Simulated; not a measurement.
**A Fermi-surface study of CsRb (Cmmm)**

```xyz
2
Lattice="3.0379 -4.2532 0.0000 3.0379 4.2532 0.0000 0.0000 0.0000 8.3899" Properties=species:S:1:pos:R:3 pbc="T T T"
Cs    0.0000    0.0000    0.0000
Rb    3.0379    0.0000    4.1950
```

All numbers here come from DFT r2SCAN, scalar-relativistic, plane waves, PAW; levels and slopes on a dense k mesh at the converged density. No spin polarisation. k mesh for the levels: 22×22×14. Cell and positions as given, without relaxation. The cell comes from a database of computed structures, not from a measurement.

Part 1: The sheets

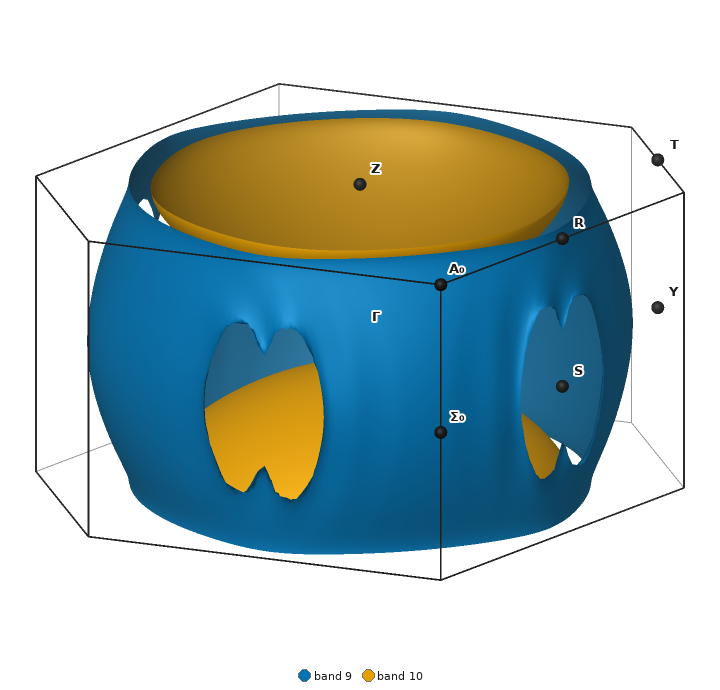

The figure shows the computed Fermi surface of this crystal. Each colour is one band. The brighter face of a sheet looks towards empty states.

What does each sheet look like, and where are the electron and hole pockets?

Answer. Two bands cross the Fermi level; this is a three-dimensional metal.

Band 9: an open hole network that joins neighbouring zones in all directions (22 % of the zone).
Band 10: one electron pocket centred at Z (22 % of the zone).
A pocket cut by a face of the zone is counted once with the part on the opposite face.

How large are the density of states and the plasma frequency?

Answer. The density of states at the Fermi level is 2.0 states/eV per primitive cell. The intraband plasma frequencies along the cartesian axes x, y and z of the cell as given are 3.0, 3.1 and 3.0 eV.

Part 2: Weight on the atoms

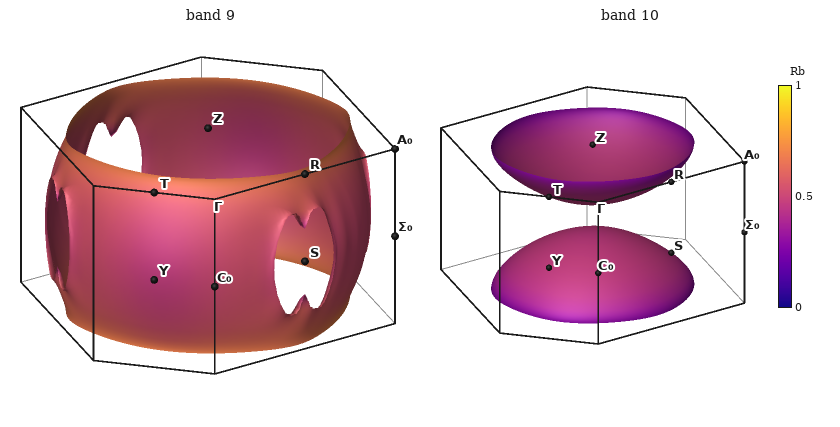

Fermi surface of this crystal, coloured by the weight of the states on Rb (Voronoi cells).

On which elements do the states at the Fermi level lie?

Answer. Band 9: Rb (57 %) and Cs (43 %). Band 10: Cs (57 %) and Rb (43 %).

Part 3: Speeds

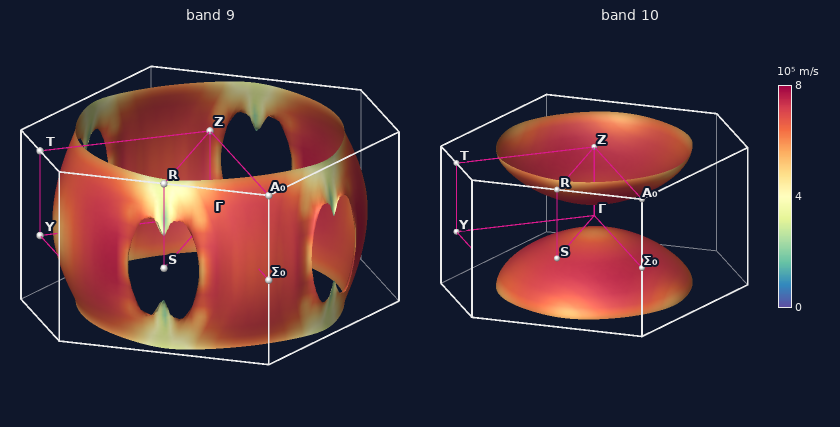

Fermi surface of this crystal, coloured by the Fermi speed.

How fast are the electrons on each sheet?

Answer. Band 9: 3.6 to 7.4 × 10⁵ m/s over most of the sheet, 6.2 × 10⁵ m/s on average over states. Band 10: 5.7 to 7.4 × 10⁵ m/s over most of the sheet, 6.7 × 10⁵ m/s on average over states.

Which of these bands adds most to the density of states at the Fermi level?

Answer. Band 9, with 1.1 of 2.0 states/eV per cell.

Spin-orbit coupling is left out; with Cs and Rb it can split, shift or remove sheets. Necks and pockets thinner than about two mesh steps aren't resolved, so separate pockets may in truth be joined.

Cost: 12 min on 1 thread of Arm Neoverse N1, on a shared host, peak memory 2.5 GiB.
